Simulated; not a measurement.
# Ar²⁺: atomic calculation

- system: the argon ion Ar²⁺ in the configuration [Ne] 3s2 3p4 (3p1/2: 1, 3p3/2: 3).
- method: Dirac Kohn-Sham, BLYP, spin-unpolarised, spherical densities, finite nucleus (the in-house radial solver)

### The program's output
```
1s1/2   1   2.0000        -115.85335832
2s1/2   1   2.0000         -12.01299216
2p1/2   1   2.0000          -9.61338621
2p3/2   1   4.0000          -9.53089922
3s1/2   1   2.0000          -1.85098496
3p1/2   1   1.0000          -1.30199669
3p3/2   1   3.0000          -1.29370350
Etot -527.8025872454781
Ekin 531.066977282389
Encl -1243.2444353040164
Eh 214.5384594099541
Exc -30.163588633804707
err 1.3559096901935344e-09
it 16
```

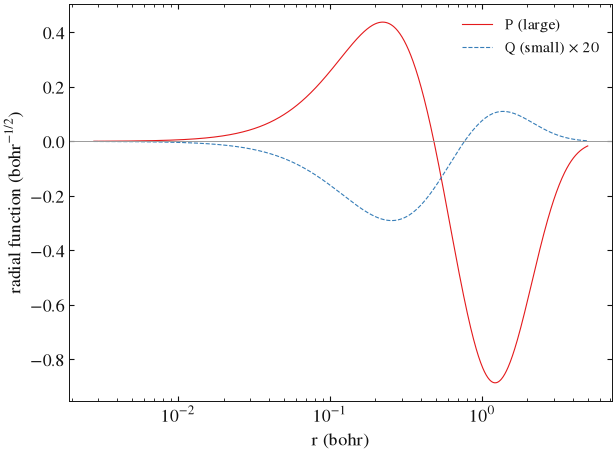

Fig. 1: The large and small radial components of the 3p3/2 spinor. The spinor has κ = −2: the large component has l = 1 and 1 radial node (r = 0.485 bohr), the small one has l = 2. The small component carries 0.010 % of the norm; ⟨r⟩ = 1.47 bohr and the eigenvalue is −35.2 eV.

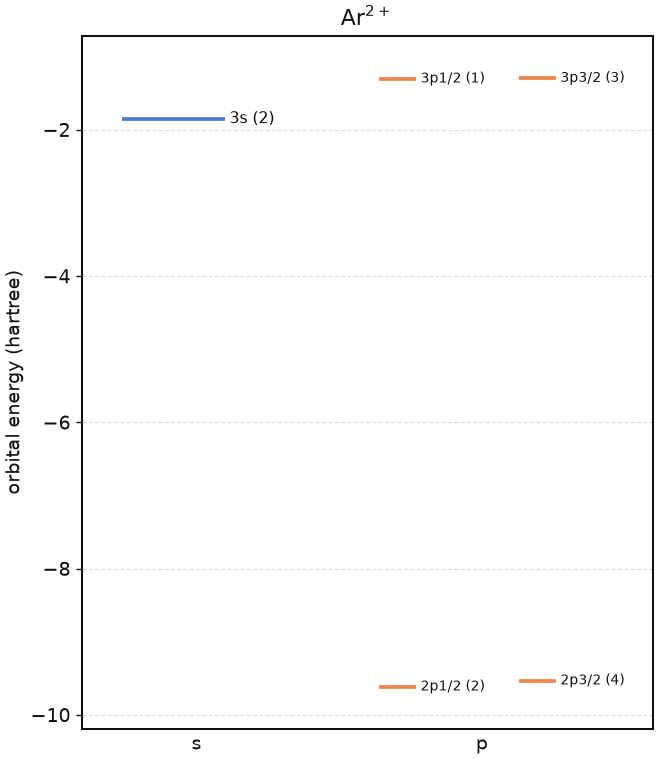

Fig. 2: The outer levels are drawn (occupations in brackets, the lower j at the left of each column). The highest occupied level is 3p3/2 at −1.29 hartree. From the top down the occupied levels run 3p3/2 (−1.29 hartree), 3p1/2 (−1.30 hartree), 3s (−1.85 hartree), 2p3/2 (−9.53 hartree), 2p1/2 (−9.61 hartree). Spin-orbit splittings: 3p 0.00829 hartree, 2p 0.0825 hartree.

### Input file
```
Z 18
configuration [Ne] 3s2 3p1 3p3
relativity Dirac
functional b88,lyp
spin unpolarised
j_filling energy
nucleus finite rms 3.4274 fm
c 137.035999084
```

Energies in input and log are in hartree, lengths in bohr (the nuclear radius in fm).

### Results in brief

| quantity | value |
| --- | --- |
| outcome | converged |
| total energy | −527.802587 hartree |
| kinetic energy | 531.066977 hartree |
| electron–nucleus energy | −1243.2444 hartree |
| Hartree energy | 214.538459 hartree |
| exchange–correlation energy | −30.163589 hartree |
| radius at density 0.001 e/bohr³ | 3.20 bohr |
| SCF iterations | 16 |
| hardware | 1 CPU thread, shared host |

Cost: the run behind this took 0.09 s on one thread (processor not recorded).
